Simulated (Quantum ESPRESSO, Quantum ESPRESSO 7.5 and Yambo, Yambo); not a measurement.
## Excitons of GaN (P6_3mc): kernels and approximations

Aim: the absorption spectrum of GaN (P6_3mc) with electron-hole interaction, and what each part of the kernel does.

Program: Quantum ESPRESSO 7.5 and Yambo 5.3.0. Level of theory: PBE and many-body steps on it, plane waves. Results are calculated unless marked as measured.

The database entry behind the starting cell differs from later determinations by our own check (about 0.3 % short, ideal inner coordinate), so it need not match the best structure at ambient conditions.

## 1. The starting structure

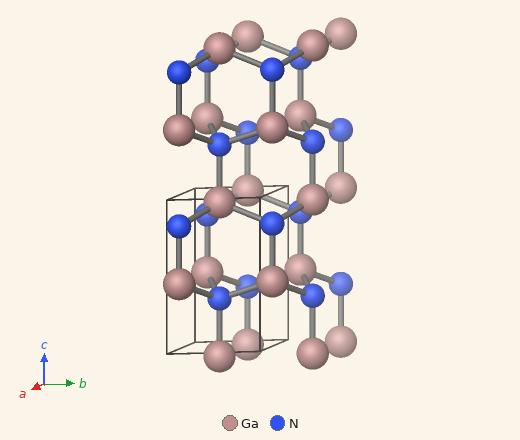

Start, viewed slightly off an axis; gallium pink, nitrogen blue. 2×2×2 cells are drawn. Some periodic images of atoms are drawn too.

The cell and positions come from the Crystallography Open Database and are kept as given unless a step says otherwise.

## 2. Empty states on the mesh, 6×6×4 mesh, 92 bands

This step: Quantum ESPRESSO 7.5; DFT, PBE, plane waves, norm-conserving pseudopotentials.

The sums over transitions need many empty states on a uniform mesh; this step solves for them.

Input file pw.in:

```
&control
  calculation = 'nscf'
  prefix = 'x'
  outdir = 'o'
  pseudo_dir = 'pseudo'
/
&system
  ibrav = 0
  nat = 4
  ntyp = 2
  ecutwfc = 104.0
  nbnd = 92
  force_symmorphic = .true.
/
&electrons
  conv_thr = 1e-9
  electron_maxstep = 80
  diago_full_acc = .true.
  diago_thr_init = 5e-6
/
ATOMIC_SPECIES
  Ga 69.723 Ga.upf
  N 14.007 N.upf
CELL_PARAMETERS angstrom
  3.1800000000 0.0000000000 0.0000000000
  -1.5900000000 2.7539607840 0.0000000000
  0.0000000000 0.0000000000 5.1660000000
ATOMIC_POSITIONS crystal
  Ga 0.3333333333 0.6666666667 0.0000000000
  Ga 0.6666666667 0.3333333333 0.5000000000
  N 0.3333333333 0.6666666667 0.3750000000
  N 0.6666666667 0.3333333333 0.8750000000
K_POINTS automatic
  6 6 4 0 0 0
```

The run is started by

```bash
$ OMP_NUM_THREADS=1 mpirun -n 4 pw.x -nk 4 -in pw.in > pw.out
```

Log:

```text
Program PWSCF v.7.5 starts

     This program is part of the open-source Quantum ESPRESSO suite
     for quantum simulation of materials; please cite
         "P. Giannozzi et al., J. Phys.:Condens. Matter 21 395502 (2009);
         "P. Giannozzi et al., J. Phys.:Condens. Matter 29 465901 (2017);
         "P. Giannozzi et al., J. Chem. Phys. 152 154105 (2020);
     in publications or presentations arising from this work. More details at

     Atomic positions and unit cell read from directory:
     o/x.save/

     Message from routine setup:
[...]
-130.2435-130.2435 -80.9840 -80.9840 -80.9840 -80.9840 -80.9833 -80.9833
[...]
66.9675  66.9675  69.1710  69.1710  69.1710  69.1710  71.2748  71.2748
    71.2748  71.2748  71.3654  71.3654  72.0781  72.0781  76.4864  76.4864
    77.2799  77.2799  77.2799  77.2799

          k = 0.0000 0.1925 0.0000 (  5469 PWs)   bands (ev):

     [... further k-points ...]

     highest occupied, lowest unoccupied level (ev):    11.8561   13.8570

     XML data file, pseudopotentials, collected wavefunctions

=------------------------------------------------------------------------------=
   JOB DONE.
=------------------------------------------------------------------------------=
```

The job ended after 16 s (4 MPI ranks of Arm Neoverse V2, shared host; peak memory 0.35 GiB).

Numbers from this step:

```
gap                                                           : 2.001 eV
k of the valence top                                          : 0, 0, 0
k of the conduction bottom                                    : 0, 0, 0
least direct gap                                              : 2.001 eV
k points computed                                             : 24
lowest point of the top converged band, above the valence top : 63.9001 eV
```

On this mesh the gap is 2.001 eV.

The density comes from a self-consistent run that is not shown.

## 3. Conversion and set-up

This step: Yambo 5.3.0; conversion and set-up on PBE, plane waves, norm-conserving pseudopotentials.

The states are converted to the many-body program's format and the q mesh is built.

The run is started by

```bash
$ (cd o/x.save; p2y > p2y.log; mv SAVE ../..); yambo > setup.log
```

Log:

```text
 Yambo, version 5.3.0

 [02] CORE Variables Setup
 =========================

  [02.01] Unit cells
  ==================

  Cell kind             :  HCP
  Atoms in the cell     :  Ga  N
  number of Ga atoms    :  2
  number of N  atoms    :  2

  List of atomic masses
  Mass of Ga    :  69.72300
  Mass of N     :  14.00700

  List of atomic coordinates    : [cc]
  Ga1       : -0.30047E-09   3.4695       0.0000      order 1
  Ga2       :  3.004665  1.734744  4.881163  order 2
  N1       : -0.30047E-09   3.4695       3.6609      order 3
[...]
Q [ 1]         [rlu]:  0.000000  0.000000  0.000000
 Q [ 2]         [rlu]:  0.000000  0.000000  0.250000
 Q [ 3]         [rlu]:  0.000000  0.000000 -0.500000
[...]
Q [ 8]         [rlu]: -0.12609E-16  0.33333      0.25000
 Q [ 9]         [rlu]: -0.12609E-16  0.33333     -0.50000
 Q [10]         [rlu]:  0.18914E-16 -0.50000       0.0000
     [... 12 further rows ...]
 Q [23]         [rlu]:  0.12609E-16 -0.33333      0.25000
 Q [24]         [rlu]: -0.166667 -0.333333  0.250000

  [03.01] X indexes
  =================

   [03.01.01] Sigma indexes
   ========================

 [06] Game Over & Game summary
```

## 4. Screening and self-energy, 6×6×4 mesh, 92 bands, screening to 149.7 eV

Now the one-shot GW correction: screening in the RPA, then the self-energy of the levels asked for.

This step: G0W0 on PBE, plane waves, norm-conserving pseudopotentials.

Input file gw1.in:

```
HF_and_locXC
gw0
dyson
ppa
em1d
rim_cut
RandQpts= 1000000
RandGvec= 1 RL
EXXRLvcs= 104 Ry
VXCRLvcs= 416 Ry
Chimod= "HARTREE"
% BndsRnXp
 1 | 92 |
%
NGsBlkXp= 11 Ry
% LongDrXp
 1 | 1 | 1 |
%
% GbndRnge
 1 | 92 |
%
DysSolver= "n"
ExtendOut
PPAPntXp= 27.21138 eV
% QPkrange
 1 | 24 | 21 | 30 |
%
```

The run is started by

```bash
$ OMP_NUM_THREADS=1 mpirun -n 4 yambo -F gw1.in -J gw1 -C gw1 > gw1.log
```

Log:

```text
 Yambo, version 5.3.0

 [02] CORE Variables Setup
 =========================

  [... cell, symmetries and grids as in the set-up ...]

  [02.05] Energies & Occupations
  ==============================

  [X] === General ===
  [X] Electronic Temperature                        :  0.000000  0.000000 [eV K]
  [X] Bosonic    Temperature                        :  0.000000  0.000000 [eV K]
  [X] Finite Temperature mode                       : no
  [X] El. density                                   :  0.11494E+25 [cm-3]
[...]
Sx RL components                                 :   5479

   QP @ state[ 1 ] K range                          :   1  24
   QP @ state[ 1 ] b range                          :  21  30
   GF energies kind                                 : Perdew, Burke & Ernzerhof(X)+Perdew, Burke & Ernzerhof(C)
   GF WF`s kind                                     : Perdew, Burke & Ernzerhof(X)+Perdew, Burke & Ernzerhof(C)
   Xs energies kind                                 : Perdew, Burke & Ernzerhof(X)+Perdew, Burke & Ernzerhof(C)
   Xs WF`s kind                                     : Perdew, Burke & Ernzerhof(X)+Perdew, Burke & Ernzerhof(C)

 [11] Game Over & Game summary
```

Numbers from this step:

| Item | Value |
| --- | --- |
| G0W0 gap on the mesh | 2.856 eV |
| starting gap on the mesh | 2.001 eV |
| k of the valence top | 0, 0, 0 |
| k of the conduction bottom | 0, 0, 0 |
| least direct G0W0 gap on the computed points | 2.856 eV |

The gap on the mesh goes from 2.00 eV to 2.86 eV, a correction of +0.85 eV.

The gap opens by 0.855 eV; the next steps shift the empty bands rigidly by 0.855 eV.

## 5. Excitons

Light makes an electron and a hole together. The Bethe-Salpeter equation adds their screened attraction and their exchange, in a window of bands around the gap.

This step: Bethe-Salpeter equation on PBE with a scissors shift, plane waves, norm-conserving pseudopotentials.

Input file bse3.in:

```
optics
bss
bse
em1s
dipoles
rim_cut
RandQpts= 1000000
RandGvec= 1 RL
Chimod= "HARTREE"
BSKmod= "SEX"
BSEmod= "resonant"
BSSmod= "d"
BSENGexx= 30 Ry
BSENGBlk= 6 Ry
% BSEQptR
 1 | 1 |
%
% BSEBands
 21 | 31 |
%
% BEnRange
 0 | 8 | eV
%
% BDmRange
 0.1 | 0.1 | eV
%
BEnSteps= 161
% BLongDir
 1 | 0 | 0 |
%
% BndsRnXs
 1 | 57 |
%
NGsBlkXs= 6 Ry
% LongDrXs
 1 | 1 | 1 |
%
% KfnQP_E
 0.855 | 1.0 | 1.0 |
%
WRbsWF
```

The run is started by

```bash
$ OMP_NUM_THREADS=1 mpirun -n 4 yambo -F bse3.in -J bse3 -C bse3 > bse3.log
```

Log:

```text
 Yambo, version 5.3.0

 [02] CORE Variables Setup
 =========================

  [... cell, symmetries and grids as in the set-up ...]

  [02.05] Energies & Occupations
  ==============================

  [X] === General ===
  [X] Electronic Temperature                        :  0.000000  0.000000 [eV K]
  [X] Bosonic    Temperature                        :  0.000000  0.000000 [eV K]
  [X] Finite Temperature mode                       : no
  [X] El. density                                   :  0.11494E+25 [cm-3]
  [X] Fermi Level                                   :  11.85610 [eV]

  [X] === Gaps and Widths ===
  [X] Conduction Band Min                           :  2.000871 [eV]
  [X] Valence Band Max                              :  0.000000 [eV]
  [X] Filled Bands                                  :  26
  [X] Empty Bands                                   :   27   92
  [X] Direct Gap                                    :  2.000871 [eV]
  [X] Direct Gap localized at k                     :  1
  [X] Indirect Gap                                  :  2.000871 [eV]
  [X] Indirect Gap between kpts                     :  1  1
  [X] Last valence band width                       :  2.707424 [eV]
  [X] 1st conduction band width                     :  4.527718 [eV]

 [03] Transferred momenta grid and indexing
 ==========================================

 [BZ sampling] Q-grid is User defined and/or read from the database

 IBZ Q-points                                      :  24
 BZ  Q-points                                      :  144

 K/Q-points units:
 rlu = crystal or reduced units; cc = cartesian coordinates; iku = interal k-units

 Q [ 1]         [rlu]:  0.000000  0.000000  0.000000
 Q [ 2]         [rlu]:  0.000000  0.000000  0.250000
 Q [ 3]         [rlu]:  0.000000  0.000000 -0.500000
 Q [ 4]         [rlu]: -0.63047E-17  0.16667       0.0000
 Q [ 5]         [rlu]: -0.63047E-17  0.16667      0.25000
 Q [ 6]         [rlu]: -0.63047E-17  0.16667     -0.50000
 Q [ 7]         [rlu]: -0.12609E-16  0.33333       0.0000
 Q [ 8]         [rlu]: -0.12609E-16  0.33333      0.25000
 Q [ 9]         [rlu]: -0.12609E-16  0.33333     -0.50000
 Q [10]         [rlu]:  0.18914E-16 -0.50000       0.0000
     [... 12 further rows ...]
 Q [23]         [rlu]:  0.12609E-16 -0.33333      0.25000
 Q [24]         [rlu]: -0.166667 -0.333333  0.250000

  [03.01] X + BSE indexes
  =======================

   [03.01.01] Sigma indexes
   ========================

 [04] Coloumb potential Random Integration (RIM)
 ===============================================

  [04.01] RIM initialization
  ==========================

  * Diagonal components only detected *

  8 x (sBL volume)        :  0.045137 [a.u.]
  sBZ random points       :  1000000
  Points outside the sBZ  :   7994252
  RL volume               :  0.812463 [a.u.]
  Integrated volume       :  0.813047 [a.u.]

  [04.02] RIM integrals
  =====================

  Gamma point sphere radius             :  0.064584 [a.u.]
  Points outside the sphere             :   799512
  [Int_sBZ(q=0) 1/q^2]*(Vol_sBZ)^(-1/3) =:  7.693166
                                 should be <:  7.795600

  Summary of Coulomb integrals for non-metallic bands |Q|[au] RIM/Bare

  Q [1] 0.100000E-4 0.986860 * Q [2] 0.160904 0.991252
  Q [4] 0.201220 1.084243 * Q [5] 0.257643 1.044913
  Q [22] 0.257643 1.045669 * Q [3] 0.321808 1.006357
  Q [13] 0.348524 1.029178 * Q [6] 0.379539 1.012759
  Q [14] 0.383874 1.021857 * Q [7] 0.402441 1.021951
  Q [23] 0.433415 1.017871 * Q [8] 0.433415 1.017418
[...]
Q [18] 0.622083 1.008157 * Q [11] 0.624737 1.009299
  Q [12] 0.684081 1.007302 * Q [19] 0.697048 1.007759
  Q [20] 0.715378 1.007101 * Q [21] 0.767747 1.005934

 [WARNING] [Xs] User bands 1-57 break level degeneracy

 [WARNING] [BS] User bands 21-31 break level degeneracy

 [05] External/Internal QP corrections
 =====================================

 [QP_apply] Action to be applied: USER defined scissor

  [05.01]  QP corrections report
  ==============================

[...]
[K+QP] Direct Gap                                 :  2.855871 [eV]
  [K+QP] Direct Gap localized at k                  :  1
  [K+QP] Indirect Gap                               :  2.855871 [eV]
  [K+QP] Indirect Gap between kpts                  :  1  1
  [K+QP] Last valence band width                    :  2.707424 [eV]
  [K+QP] 1st conduction band width                  :  4.527718 [eV]

  [coarse-grid] Minimum Bare Gap        [ev]:  2.000871
  [coarse-grid] Minimum Gap Correction  [ev]:  0.855000

  Eqp @ K [ 1]
  -142.0996 -142.0996  -92.8402  -92.8402  -92.8401  -92.8399  -92.8399  -92.8387
  -16.04067 -15.12252 -13.53527 -13.51413 -13.51413 -13.45123 -13.45123 -13.26492
  -13.26492 -13.16299 -13.16299 -11.87604  -7.12773  -1.05794  -1.05794  -0.06036
  -0.199985E-7   0.00000      2.85587      5.19268      10.1136      10.8307      10.8307      11.7609
   12.67170  12.67170  15.49876  16.56339  16.56339  18.79566  18.79566  19.12325
   19.28227  22.73345  25.16944  25.16944  27.80491  29.11764  29.11764  30.01146
[...]
Eqp @ K [ 2]
[...]
Eqp @ K [ 3]
[...]
Eqp @ K [ 4]
[...]
Eqp @ K [ 5]
[...]
Eqp @ K [ 6]
[...]
Eqp @ K [ 7]
[...]
Eqp @ K [ 8]
[...]
Eqp @ K [ 9]
[...]
-2.25431  -0.98440   5.96392   6.49460   6.95060   9.53686  11.28512  11.31421
     [... 85 further rows ...]
   25.06294  25.35417  26.79476  27.44272  28.35764  29.03168  29.74876  31.88126
   32.23182  32.93564  33.98005  35.07482  35.65975  36.52484  37.39272  38.69482

 [06] Dipoles
 ============

  [06.01] Setup: observables and procedures
  =========================================

  [WARNING] [x,Vnl] slows the Dipoles computation. To neglect it rename the ns.kb_pp file

  [WARNING] [r,Vnl^pseudo] included in position and velocity dipoles.

  [WARNING] In case H contains other non local terms, these are neglected

 [07] Static Dielectric Matrix
 =============================

 [WR./bse3//ndb.em1s]------------------------------------------------------------
  Brillouin Zone Q/K grids (IBZ/BZ)                :   24  144   24  144
  RL vectors                                       :   6741 [WF]
  Coulomb cutoff potential                         : none
  Electronic Temperature                           :  0.000000 [K]
  Bosonic    Temperature                           :  0.000000 [K]
  Static diel. fun.  energies                      : Perdew, Burke & Ernzerhof(X)+Perdew, Burke & Ernzerhof(C)
  wavefunctions                                    : Perdew, Burke & Ernzerhof(X)+Perdew, Burke & Ernzerhof(C)
  Global Gauge                                     : length
  X matrix size                                    :   85
  X band range                                     :    1   57
  X e/h energy range                               : -1.000000 -1.000000 [eV]
  X Time ordering                                  : T
  X Hxc Kernel                                     : HARTREE
  X Drude frequency                                :  0.000000  0.000000
  X poles                                          :  100.0000 [o/o]
  RL vectors in the sum                            :   6741
  [r,Vnl] included                                 : yes
  Field direction                                  :  0.577350E-5  0.577350E-5  0.577350E-5
  BZ energy Double Grid                            : no
  BZ energy DbGd points                            : 0
  BZ Q point size factor                           : -1.000000
  X Optical Averaged directions                    : none

 [08] Bethe Salpeter Equation driver
 ===================================

  [08.01] Bethe Salpeter Equation @q1
  ===================================

   [08.01.01] Transition pre-analysis @q1
   ======================================

   [08.01.02] Transition Groups build-up @q1
   =========================================

   [BSK] Transition groups (total):   48
   [BSK] Size (resonant):   4320
   [BSK]         (total):   4320
   [BSK] N. of matrices :  1

   [08.01.03] Loading Dipoles @q1
   ==============================

   [08.01.04] Independent Particles properties @q1
   ===============================================

   ==========================================================

   [BSE] Exchange components :   869
   [BSE] Correlation components :    85   415

    [08.01.05.01] Screened interaction header I/O
    =============================================

    [08.01.05.02] Main kernel loop
    ==============================

    [08.01.05.03] Wave-Function Phases
    ==================================

    [BSE] WF phases found       :  78.18813 [o/o]

   [08.01.06] BSE solver(s) @q1
   ============================

   [08.01.07] Diago Solver @q1
   ===========================

 [11] Game Over & Game summary
```

Numbers from this step:

```
transitions in the window                                      : 4320
direct gap of the transition levels                            : 2.856 eV
lowest state                                                   : 2.527 eV
first strong exciton (over a fiftieth of the strongest listed) : 2.527 eV
binding of the lowest state below the direct gap               : 0.3292 eV
Coulomb term of one mesh cell                                  : 0.3713 eV
```

The binding is 0.89 times the screened Coulomb term of one mesh cell (0.37 eV), so it is not shown settled.

The lowest state lies at 2.527 eV, 0.329 eV under the direct gap.

Lines within 3 meV are set at the lowest of them, and the highest group, which the list may cut short, is left out; lines within 3 meV are set at the lowest of them, and the highest group, which the list may cut short, is left out. Exciton lines, with heights relative to the strongest:

| position (eV) | lines merged | strength, relative |
| --- | --- | --- |
| 2.527 | 2 | 100 |
| 2.588 | 1 | 0.0 |
| 3.582 | 2 | 0.0 |
| 3.854 | 2 | 90 |
| 3.873 | 2 | 0.3 |
| 4.247 | 3 | 72 |
| 4.284 | 3 | 0.0 |
| 4.301 | 1 | 0.0 |
| 4.359 | 2 | 0.0 |
| 4.425 | 2 | 0.0 |
| 4.448 | 1 | 0.0 |

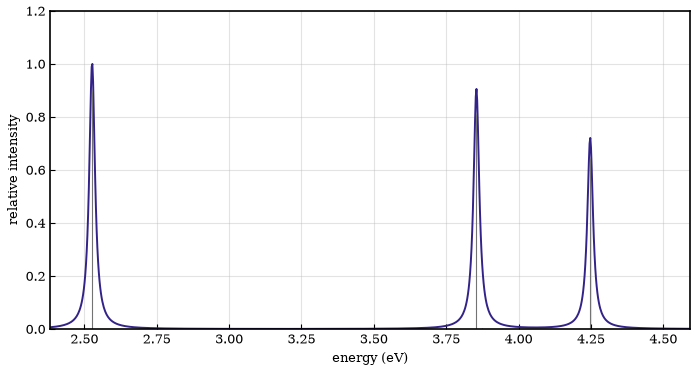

The exciton spectrum, broadened with Lorentzians of width 0.024 eV; bars mark the lines.

The ε₂ has structure finer than the step of the table below, so its rows give means over 0.5 eV, whole bins alone (the curve runs from 0 to 8 eV). Peaks (eV: height): BSE 2.55: 6.04, 3.85: 6.10, 5.00: 8.09, 5.95: 14.8, 6.60: 9.31, 6.90: 11.9, 7.50: 9.01; no electron-hole interaction 2.85: 4.63, 4.60: 3.47, 5.40: 4.44, 5.70: 3.80, 6.35: 7.18, 7.00: 6.49, 7.45: 9.98.

Field along x; broadening 0.1 eV; transition window only. Limits: finite bands, cutoff and mesh; no spin-orbit coupling; exciton not shown settled in the k mesh. Table of ε₂ by photon energy; means over each step:

| photon energy (eV) | BSE | no electron-hole interaction |
| --- | --- | --- |
| 0.5 | 0.0531 | 0.0348 |
| 1.0 | 0.0736 | 0.0448 |
| 1.5 | 0.121 | 0.0635 |
| 2.0 | 0.353 | 0.115 |
| 2.5 | 3.07 | 0.613 |
| 3.0 | 0.561 | 2.03 |
| 3.5 | 0.977 | 0.299 |
| 4.0 | 3.88 | 1.39 |
| 4.5 | 2.00 | 2.16 |
| 5.0 | 4.70 | 0.943 |
| 5.5 | 4.86 | 3.26 |
| 6.0 | 10.1 | 2.94 |
| 6.5 | 6.84 | 5.73 |
| 7.0 | 8.86 | 5.29 |
| 7.5 | 7.00 | 7.73 |

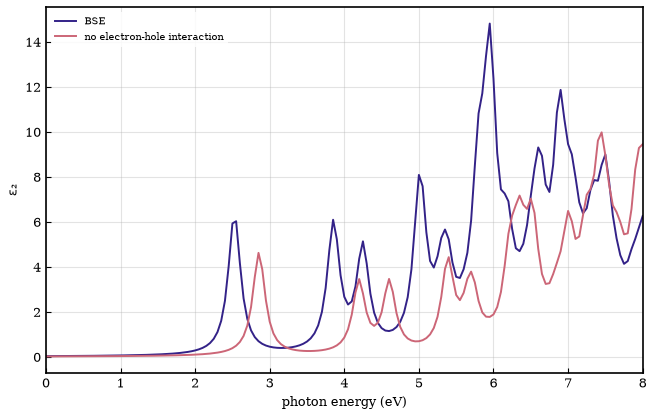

ε₂ against photon energy.

The program warns that the window of bands cuts a degenerate level, which breaks the symmetry of states and spectrum.

(Part 1 of 3 ends here.)

[Paths, hosts, dates, memory and timing lines, banners, echoed tables and standing remarks are left out of the program output.]

[Logs are printed without paths, hosts, clocks, repeated set-up lines and the standing remarks that a program may print on its own settings, such as how far it seeks lower states.]

[Runs of the session that timed out or met a known fault of the program may be left out.]

[Hosts, paths, dates, database ids (printed as entryN), source tags and the programs' standing remarks are cut or masked in the printed files.]
